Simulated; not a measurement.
# Collinear magnetic orders of Cu2SeO4, part 2 of 4

Wanted: the moments of Cu2SeO4 and the energy of each order that was tried.

Plane-wave spin-polarised DFT; first run at PBEsol with U = 6 eV on Cu d; each input names its own settings.

So far, largest site moment (μB): step 2 (start 1: ferro ++++++++) 0.650.

### Step 3. Run 2 (antiferro ++−+−−+−)

Level of this step: PBEsol with U = 6 eV on Cu d; plane-wave spin-polarised DFT, collinear, default PAW files, self-consistent single point.

Now an order with opposed moments, at the same cutoff and smearing.

The shells start from the occupation matrices of the lowest run so far, in the hope that the orders share one orbital state.

input.yaml

```yaml
crystal:
  lattice:
    - [6.9939661468, 0.0, 0.0]
    - [0.0, 5.93728289, 0.0]
    - [-6.6400588121, 0.0, 8.448531242]
  atoms:
    - { symbol: Cu, position: [0.49176833, 0.29589843, 0.24107872], spin: 1.0 }
    - { symbol: Cu, position: [0.50823167, 0.79589843, 0.25892128], spin: 1.0 }
    - { symbol: Cu, position: [0.50823167, 0.70410157, 0.75892128], spin: -1.0 }
    - { symbol: Cu, position: [0.0, 0.5, 0.5], spin: 1.0 }
    - { symbol: Cu, position: [0.0, 0.0, 0.0], spin: -1.0 }
    - { symbol: Cu, position: [0.5, 0.0, 0.0], spin: -1.0 }
    - { symbol: Cu, position: [0.5, 0.5, 0.5], spin: 1.0 }
    - { symbol: Cu, position: [0.49176833, 0.20410157, 0.74107872], spin: -1.0 }
    - { symbol: Se, position: [0.834201, 0.07470642, 0.59911622] }
    - { symbol: Se, position: [0.165799, 0.92529358, 0.40088378] }
    - { symbol: Se, position: [0.165799, 0.57470642, 0.90088378] }
    - { symbol: Se, position: [0.834201, 0.42529358, 0.09911622] }
    - { symbol: O, position: [0.04796893, 0.28722196, 0.09943518] }
    - { symbol: O, position: [0.95203107, 0.71277804, 0.90056482] }
    - { symbol: O, position: [0.58661987, 0.06193626, 0.39864056] }
    - { symbol: O, position: [0.34561456, 0.46851555, 0.59861863] }
    - { symbol: O, position: [0.73802554, 0.21541393, 0.15783271] }
    - { symbol: O, position: [0.26197446, 0.71541393, 0.34216729] }
    - { symbol: O, position: [0.34561456, 0.03148445, 0.09861863] }
    - { symbol: O, position: [0.04796893, 0.21277804, 0.59943518] }
    - { symbol: O, position: [0.41338013, 0.93806374, 0.60135944] }
    - { symbol: O, position: [0.65438544, 0.96851555, 0.90138137] }
    - { symbol: O, position: [0.95203107, 0.78722196, 0.40056482] }
    - { symbol: O, position: [0.73802554, 0.28458607, 0.65783271] }
    - { symbol: O, position: [0.41338013, 0.56193626, 0.10135944] }
    - { symbol: O, position: [0.26197446, 0.78458607, 0.84216729] }
    - { symbol: O, position: [0.58661987, 0.43806374, 0.89864056] }
    - { symbol: O, position: [0.65438544, 0.53148445, 0.40138137] }
magnetization:
  spin_polarized: true
kpoints:
  mp_grid: { grid: [4, 4, 4] }
hamiltonian:
  xc: pbesol
  hubbard:
    occupation_matrices:
      a0_more:
        matrix:
          - [0.9969, -0.0002, 0.001, 0.0019, -0.0003]
          - [-0.0002, 0.9974, -0.001, 0.0014, -0.0008]
          - [0.001, -0.001, 0.9923, -0.0006, -0.0009]
          - [0.0019, 0.0014, -0.0006, 0.9904, 0.0027]
          - [-0.0003, -0.0008, -0.0009, 0.0027, 0.9966]
      a0_less:
        matrix:
          - [0.9961, 0.0006, 0.0048, 0.0021, 0.0001]
          - [0.0006, 0.9861, -0.0771, -0.0049, -0.0053]
          - [0.0048, -0.0771, 0.4089, -0.0544, -0.0439]
          - [0.0021, -0.0049, -0.0544, 0.9833, -0.0007]
          - [0.0001, -0.0053, -0.0439, -0.0007, 0.9916]
      a1_more:
        matrix:
          - [0.9969, -0.0002, -0.001, 0.0019, 0.0003]
          - [-0.0002, 0.9974, 0.001, 0.0014, 0.0008]
          - [-0.001, 0.001, 0.9923, 0.0006, -0.0009]
          - [0.0019, 0.0014, 0.0006, 0.9904, -0.0027]
          - [0.0003, 0.0008, -0.0009, -0.0027, 0.9966]
      a1_less:
        matrix:
          - [0.9961, 0.0006, -0.0048, 0.0021, -0.0001]
          - [0.0006, 0.9861, 0.0771, -0.0049, 0.0053]
          - [-0.0048, 0.0771, 0.4089, 0.0544, -0.0439]
          - [0.0021, -0.0049, 0.0544, 0.9833, 0.0007]
          - [-0.0001, 0.0053, -0.0439, 0.0007, 0.9916]
      a2_more:
        matrix:
          - [0.9969, -0.0002, 0.001, 0.0019, -0.0003]
          - [-0.0002, 0.9974, -0.001, 0.0014, -0.0008]
          - [0.001, -0.001, 0.9923, -0.0006, -0.0009]
          - [0.0019, 0.0014, -0.0006, 0.9904, 0.0027]
          - [-0.0003, -0.0008, -0.0009, 0.0027, 0.9966]
      a2_less:
        matrix:
          - [0.9961, 0.0006, 0.0048, 0.0021, 0.0001]
          - [0.0006, 0.9861, -0.0771, -0.0049, -0.0053]
          - [0.0048, -0.0771, 0.4089, -0.0544, -0.0439]
          - [0.0021, -0.0049, -0.0544, 0.9833, -0.0007]
          - [0.0001, -0.0053, -0.0439, -0.0007, 0.9916]
      a3_more:
        matrix:
          - [0.9946, -0.0033, 0.0045, -0.0001, 0.0008]
          - [-0.0033, 0.9933, 0.0043, 0.0022, 0.0001]
          - [0.0045, 0.0043, 0.988, 0.0025, -0.0015]
          - [-0.0001, 0.0022, 0.0025, 0.9924, 0.0006]
          - [0.0008, 0.0001, -0.0015, 0.0006, 0.9969]
      a3_less:
        matrix:
          - [0.9918, -0.0085, 0.0007, 0.0108, -0.0033]
          - [-0.0085, 0.8698, -0.0789, 0.2035, -0.0718]
          - [0.0007, -0.0789, 0.928, 0.1423, -0.0511]
          - [0.0108, 0.2035, 0.1423, 0.6593, 0.1199]
          - [-0.0033, -0.0718, -0.0511, 0.1199, 0.9517]
      a4_more:
        matrix:
          - [0.9946, -0.0033, -0.0045, -0.0001, -0.0008]
          - [-0.0033, 0.9933, -0.0043, 0.0022, -0.0001]
          - [-0.0045, -0.0043, 0.988, -0.0025, -0.0015]
          - [-0.0001, 0.0022, -0.0025, 0.9924, -0.0006]
          - [-0.0008, -0.0001, -0.0015, -0.0006, 0.9969]
      a4_less:
        matrix:
          - [0.9918, -0.0085, -0.0007, 0.0108, 0.0033]
          - [-0.0085, 0.8698, 0.0789, 0.2035, 0.0718]
          - [-0.0007, 0.0789, 0.928, -0.1423, -0.0511]
          - [0.0108, 0.2035, -0.1423, 0.6593, -0.1199]
          - [0.0033, 0.0718, -0.0511, -0.1199, 0.9517]
      a5_more:
        matrix:
          - [0.9963, 0.0018, 0.0012, 0.0018, -0.0005]
          - [0.0018, 0.9938, 0.0016, -0.004, 0.0006]
          - [0.0012, 0.0016, 0.9859, 0.0032, 0.0032]
          - [0.0018, -0.004, 0.0032, 0.9929, -0.0003]
          - [-0.0005, 0.0006, 0.0032, -0.0003, 0.9966]
      a5_less:
        matrix:
          - [0.9616, 0.0802, 0.0498, 0.0814, -0.0425]
          - [0.0802, 0.7946, -0.1189, -0.1997, 0.1036]
          - [0.0498, -0.1189, 0.9101, -0.1157, 0.066]
          - [0.0814, -0.1997, -0.1157, 0.7989, 0.1015]
          - [-0.0425, 0.1036, 0.066, 0.1015, 0.9404]
      a6_more:
        matrix:
          - [0.9963, 0.0018, -0.0012, 0.0018, 0.0005]
          - [0.0018, 0.9938, -0.0016, -0.004, -0.0006]
          - [-0.0012, -0.0016, 0.9859, -0.0032, 0.0032]
          - [0.0018, -0.004, -0.0032, 0.9929, 0.0003]
          - [0.0005, -0.0006, 0.0032, 0.0003, 0.9966]
      a6_less:
        matrix:
          - [0.9616, 0.0802, -0.0498, 0.0814, 0.0425]
          - [0.0802, 0.7946, 0.1189, -0.1997, -0.1036]
          - [-0.0498, 0.1189, 0.9101, 0.1157, 0.066]
          - [0.0814, -0.1997, 0.1157, 0.7989, -0.1015]
          - [0.0425, -0.1036, 0.066, -0.1015, 0.9404]
      a7_more:
        matrix:
          - [0.9969, -0.0002, -0.001, 0.0019, 0.0003]
          - [-0.0002, 0.9974, 0.001, 0.0014, 0.0008]
          - [-0.001, 0.001, 0.9923, 0.0006, -0.0009]
          - [0.0019, 0.0014, 0.0006, 0.9904, -0.0027]
          - [0.0003, 0.0008, -0.0009, -0.0027, 0.9966]
      a7_less:
        matrix:
          - [0.9961, 0.0006, -0.0048, 0.0021, -0.0001]
          - [0.0006, 0.9861, 0.0771, -0.0049, 0.0053]
          - [-0.0048, 0.0771, 0.4089, 0.0544, -0.0439]
          - [0.0021, -0.0049, 0.0544, 0.9833, 0.0007]
          - [-0.0001, 0.0053, -0.0439, 0.0007, 0.9916]
    sites:
      - { site: 0, l: d, u_eff: 6.0, starting_ns: [{ spin: up, occupation_matrix: a0_more }, { spin: down, occupation_matrix: a0_less }] }
      - { site: 1, l: d, u_eff: 6.0, starting_ns: [{ spin: up, occupation_matrix: a1_more }, { spin: down, occupation_matrix: a1_less }] }
      - { site: 2, l: d, u_eff: 6.0, starting_ns: [{ spin: up, occupation_matrix: a2_less }, { spin: down, occupation_matrix: a2_more }] }
      - { site: 3, l: d, u_eff: 6.0, starting_ns: [{ spin: up, occupation_matrix: a3_more }, { spin: down, occupation_matrix: a3_less }] }
      - { site: 4, l: d, u_eff: 6.0, starting_ns: [{ spin: up, occupation_matrix: a4_less }, { spin: down, occupation_matrix: a4_more }] }
      - { site: 5, l: d, u_eff: 6.0, starting_ns: [{ spin: up, occupation_matrix: a5_less }, { spin: down, occupation_matrix: a5_more }] }
      - { site: 6, l: d, u_eff: 6.0, starting_ns: [{ spin: up, occupation_matrix: a6_more }, { spin: down, occupation_matrix: a6_less }] }
      - { site: 7, l: d, u_eff: 6.0, starting_ns: [{ spin: up, occupation_matrix: a7_less }, { spin: down, occupation_matrix: a7_more }] }
scf:
  occupations: { method: fermi_dirac, width: 0.02 }
  lower_state_search: "off"
checkpoint:
  write: ground.run
  compress: false
  write_wavefunctions: false
  write_every: 100000
```

On the command line:

```bash
dft run input.yaml --threads 32 --pin off --max-ram 92160MiB --backend cuda --events-out ev --progress --plain --runs-dir out --max-vram 78GiB
```

Numbers of over 12 decimals in the logs are rounded to 6 here.

Output:

```text
[...]
GPU FFT provider: cuFFT
GPU libraries: cuBLAS 13.8.1, cuFFT 12.4.0, cuSOLVER 12.3.2
[...]
Crystal: 28 atoms, lattice volume = 350.827 Å³
Basis set: ecut = 420 eV, 6857 PW (Γ)
Bands: 192, of which v1, the nominal top of the filled ones, is band 156 counted from 1 (155 counted from 0)
Symmetry: 1 space group operations
[...]
k-points: 36 of 64 (time reversal used)
[...]
Starting moments: Σ|m| = 8 μB on 8 of 28 sites
Starting magnetic order: altermagnet, d-wave, bulk spin-momentum locking; spin-degenerate plane through Γ normal to [0 1 0] of the run's lattice
[...]
GPU buffer pool allocated for 138240 grid points (all kernels)
[...]
SCF iter   1: F=—  HF=-83379.975753 eV  |F-HF|=—  |Δ(HF+E_count)|=         —  Δρ=1.14e-1 (↑1.14e-1 ↓1.14e-1)  dr2=1.93e2  dr2_m=1.56e1  M=-0.000 μB ∫|m|=1.102 μB  β_m=0.30  ethr=3.10e-3  ⟨swp⟩=5.8  Hψ=49507  notcnv=0  defer=113
[...]
SCF iter  22: F=-83350.135890 eV  HF=-83350.135890 eV  |F-HF|=8.03e-9  |Δ(HF+E_count)|=   8.53e-8  Δρ=1.30e-6 (↑1.30e-6 ↓1.30e-6)  dr2=1.48e-8  dr2_m=1.15e-9  M=0.000 μB ∫|m|=7.697 μB  ethr=1.22e-11  ⟨swp⟩=1.0  Hψ=36828  notcnv=0
SCF 1 converged in 22 iterations: F = -83350.135890 eV  dr2 = 1.48e-8
[...]
SCF converged after 22 iterations
an eigenvalue changed by more than its tolerance at an iteration that met the thresholds in force, so the SCF went on 2 times, its first undamped step at iteration 20: the last check found none over its tolerance
Magnetization: 0.0000 μB (156.0000 up, 156.0000 down)
Absolute magnetization: 7.6094 μB (∫|ρ↑−ρ↓|, with the PAW one-centre terms)
[...]
Per-site moments (μB) at R_I (Å): [(0.637348, 0.803685), (0.647792, 0.803685), (-0.647792, 0.803685), (0.605959, 0.795528), (-0.605959, 0.795528), (-0.603395, 0.797521), (0.603395, 0.797521), (-0.637347, 0.803685), (0.00847687, 0.702581), (0.00147108, 0.702581), (-0.00147108, 0.702581), (-0.00847688, 0.702581), (-0.069475, 0.702581), (-0.061068, 0.702581), (0.115089, 0.718600), (0.00676417, 0.797521), (-0.076945, 0.705828), (0.055473, 0.705828), (-0.0067642, 0.797521), (0.069475, 0.702581), (-0.100607, 0.718600), (-0.330185, 0.797521), (0.061068, 0.702581), (0.076945, 0.705828), (0.100607, 0.718600), (-0.055473, 0.705828), (-0.115089, 0.718600), (0.330185, 0.797521)]
Free energy (F): -83350.135890 eV
[...]
Internal energy: -83350.135890 eV  (E = F + TS)
E sigma→0 (E₀):  -83350.135890 eV
Fermi energy:    8.294873 eV
[...]
--- Specified on-site occupations, and those of the state reported ---
  electrons in the specified blocks: 74.8322 specified, 74.8286 found
  site 7 (l=d) ↑: largest change of an orbital's occupation 0.0148; electrons 4.3660 specified, 4.3735 found; spectral distance 0.0055
  site 0 (l=d) ↓: largest change of an orbital's occupation 0.0148; electrons 4.3660 specified, 4.3735 found; spectral distance 0.0055
[...]
and 8 further, of a largest change up to 0.0022
Occupation matrices written to <dir>
```

Run time: 11 s. Hardware: 1 × NVIDIA GB200 with 32 threads of Arm Neoverse V2, shared host; peak memory 1.8 GiB.

Site moment by element, in μB:

```
element  atoms   mean  spread (r.m.s.)   least  largest
     Cu      8  0.000            0.624  -0.648    0.648
     Se      4  0.000            0.006  -0.008    0.008
      O     16  0.000            0.137  -0.330    0.330
```

The atoms farthest from the mean of their element:

```
atom        x, y, z (Å)  site moment (μB)
 Cu3  -1.48, 4.18, 6.41            -0.648
 Cu2   1.84, 4.73, 2.19             0.648
 Cu1   1.84, 1.76, 2.04             0.637
 Cu8  -1.48, 1.21, 6.26            -0.637
 Cu5   0.00, 0.00, 0.00            -0.606
 Cu4  -3.32, 2.97, 4.22             0.606
 Cu6   3.50, 0.00, 0.00            -0.603
 Cu7   0.18, 2.97, 4.22             0.603
```

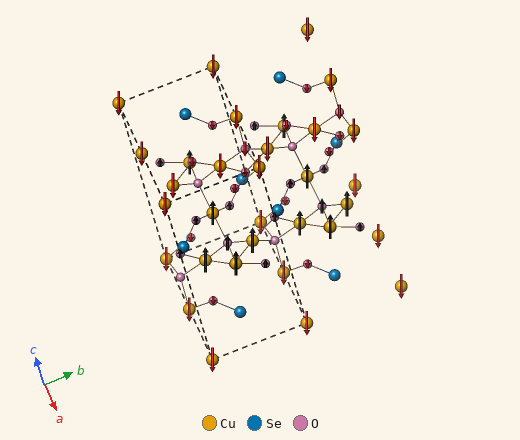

Site moment as arrows, the longest 0.648 μB. Up and down stand for the sign. Arrows give size and sign along the axis of quantisation, drawn up and down the page. Each arrow also spans its atom, so small moments look longer than they are. The two directions have two colours. Bonds to atoms that aren't drawn are left out. 1×2×1 cells are drawn. Some periodic images of atoms are drawn too.

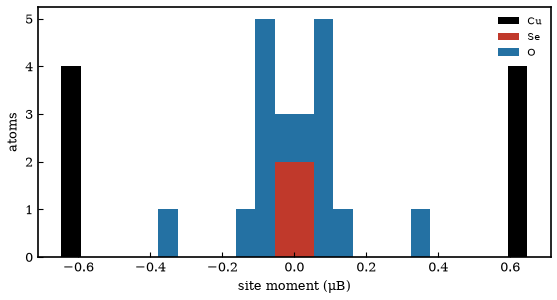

Site moment as a stacked histogram.

The run ends antiferromagnetic, with moments up to 0.648 μB, 0.415 meV an atom above the first run in free energy.

### Step 4. Order 3, typed as antiferro +−−−++−+

The density is converged from the given moments; the state reached depends on that start.

To compare like with like, the orbital state of the lowest run so far is carried over.

Changes to input.yaml since step 3:

```diff
@@ -7,9 +7,9 @@
     - { symbol: Cu, position: [0.49176833, 0.29589843, 0.24107872], spin: 1.0 }
-    - { symbol: Cu, position: [0.50823167, 0.79589843, 0.25892128], spin: 1.0 }
+    - { symbol: Cu, position: [0.50823167, 0.79589843, 0.25892128], spin: -1.0 }
     - { symbol: Cu, position: [0.50823167, 0.70410157, 0.75892128], spin: -1.0 }
-    - { symbol: Cu, position: [0.0, 0.5, 0.5], spin: 1.0 }
-    - { symbol: Cu, position: [0.0, 0.0, 0.0], spin: -1.0 }
-    - { symbol: Cu, position: [0.5, 0.0, 0.0], spin: -1.0 }
-    - { symbol: Cu, position: [0.5, 0.5, 0.5], spin: 1.0 }
-    - { symbol: Cu, position: [0.49176833, 0.20410157, 0.74107872], spin: -1.0 }
+    - { symbol: Cu, position: [0.0, 0.5, 0.5], spin: -1.0 }
+    - { symbol: Cu, position: [0.0, 0.0, 0.0], spin: 1.0 }
+    - { symbol: Cu, position: [0.5, 0.0, 0.0], spin: 1.0 }
+    - { symbol: Cu, position: [0.5, 0.5, 0.5], spin: -1.0 }
+    - { symbol: Cu, position: [0.49176833, 0.20410157, 0.74107872], spin: 1.0 }
     - { symbol: Se, position: [0.834201, 0.07470642, 0.59911622] }
@@ -156,9 +156,9 @@
       - { site: 0, l: d, u_eff: 6.0, starting_ns: [{ spin: up, occupation_matrix: a0_more }, { spin: down, occupation_matrix: a0_less }] }
-      - { site: 1, l: d, u_eff: 6.0, starting_ns: [{ spin: up, occupation_matrix: a1_more }, { spin: down, occupation_matrix: a1_less }] }
+      - { site: 1, l: d, u_eff: 6.0, starting_ns: [{ spin: up, occupation_matrix: a1_less }, { spin: down, occupation_matrix: a1_more }] }
       - { site: 2, l: d, u_eff: 6.0, starting_ns: [{ spin: up, occupation_matrix: a2_less }, { spin: down, occupation_matrix: a2_more }] }
-      - { site: 3, l: d, u_eff: 6.0, starting_ns: [{ spin: up, occupation_matrix: a3_more }, { spin: down, occupation_matrix: a3_less }] }
-      - { site: 4, l: d, u_eff: 6.0, starting_ns: [{ spin: up, occupation_matrix: a4_less }, { spin: down, occupation_matrix: a4_more }] }
-      - { site: 5, l: d, u_eff: 6.0, starting_ns: [{ spin: up, occupation_matrix: a5_less }, { spin: down, occupation_matrix: a5_more }] }
-      - { site: 6, l: d, u_eff: 6.0, starting_ns: [{ spin: up, occupation_matrix: a6_more }, { spin: down, occupation_matrix: a6_less }] }
-      - { site: 7, l: d, u_eff: 6.0, starting_ns: [{ spin: up, occupation_matrix: a7_less }, { spin: down, occupation_matrix: a7_more }] }
+      - { site: 3, l: d, u_eff: 6.0, starting_ns: [{ spin: up, occupation_matrix: a3_less }, { spin: down, occupation_matrix: a3_more }] }
+      - { site: 4, l: d, u_eff: 6.0, starting_ns: [{ spin: up, occupation_matrix: a4_more }, { spin: down, occupation_matrix: a4_less }] }
+      - { site: 5, l: d, u_eff: 6.0, starting_ns: [{ spin: up, occupation_matrix: a5_more }, { spin: down, occupation_matrix: a5_less }] }
+      - { site: 6, l: d, u_eff: 6.0, starting_ns: [{ spin: up, occupation_matrix: a6_less }, { spin: down, occupation_matrix: a6_more }] }
+      - { site: 7, l: d, u_eff: 6.0, starting_ns: [{ spin: up, occupation_matrix: a7_more }, { spin: down, occupation_matrix: a7_less }] }
 scf:
```

Output:

```text
[...]
GPU FFT provider: cuFFT
GPU libraries: cuBLAS 13.8.1, cuFFT 12.4.0, cuSOLVER 12.3.2
[...]
Crystal: 28 atoms, lattice volume = 350.827 Å³
Basis set: ecut = 420 eV, 6857 PW (Γ)
Bands: 192, of which v1, the nominal top of the filled ones, is band 156 counted from 1 (155 counted from 0)
Symmetry: 1 space group operations
[...]
Free energy (F): -83350.186355 eV
[...]
Internal energy: -83350.186355 eV  (E = F + TS)
E sigma→0 (E₀):  -83350.186355 eV
Fermi energy:    8.225429 eV
[...]
--- Specified on-site occupations, and those of the state reported ---
  electrons in the specified blocks: 74.8322 specified, 74.8499 found
[...]
and 8 further, of a largest change up to 0.0034
Occupation matrices written to <dir>
[key lines of the parts left out:]
SCF converged after 22 iterations
Magnetization: 0.0000 μB (156.0000 up, 156.0000 down)
```

Wall time 11 s (1 × NVIDIA GB200 with 32 threads); peak memory 1.8 GiB; 75 s of CPU time.

Site moment by element, in μB:

```
element  atoms   mean  spread (r.m.s.)   least  largest
     Cu      8  0.000            0.618  -0.636    0.636
     Se      4  0.000            0.005  -0.007    0.007
      O     16  0.000            0.098  -0.185    0.185
```

The atoms farthest from the mean of their element:

```
atom        x, y, z (Å)  site moment (μB)
 Cu1   1.84, 1.76, 2.04             0.636
 Cu2   1.84, 4.73, 2.19            -0.636
 Cu3  -1.48, 4.18, 6.41            -0.627
 Cu8  -1.48, 1.21, 6.26             0.627
 Cu4  -3.32, 2.97, 4.22            -0.606
 Cu5   0.00, 0.00, 0.00             0.606
 Cu6   3.50, 0.00, 0.00             0.603
 Cu7   0.18, 2.97, 4.22            -0.603
```

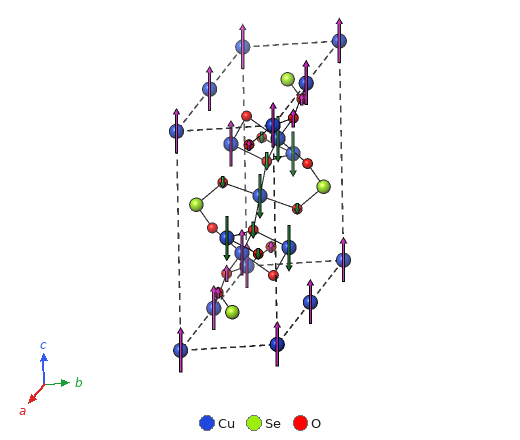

Site moment as arrows, the longest 0.636 μB. Up and down stand for the sign. Arrows give size and sign along the axis of quantisation, drawn up and down the page. Each arrow also spans its atom, so small moments look longer than they are. The two directions have two colours. Bonds to atoms that aren't drawn are left out. Some periodic images of atoms are drawn too.

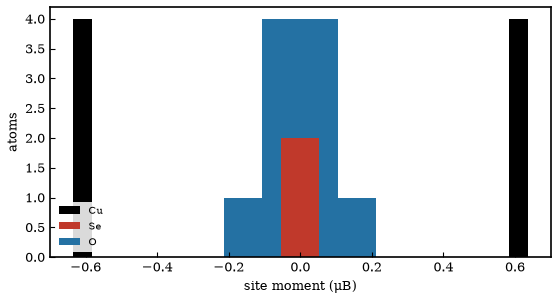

Site moment as a stacked histogram.

The run ends antiferromagnetic, with moments up to 0.636 μB, 1.39 meV an atom below the first run in free energy.

(Continued in part 3 of 4.)

[Logs and program files are shortened in this print: banners, set-up blocks, solver, clock and traceback lines can be left out without a mark of their own.]

[Logs are printed without paths, hosts, clocks, repeated set-up lines and the standing remarks that a program may print on its own settings, such as how far it seeks lower states.]

[Hosts, paths, dates, database ids (printed as entryN), source tags and the programs' standing remarks are cut or masked in the printed files.]

[Where a cell is said to come from a database of computed structures, the database is the Materials Project.]
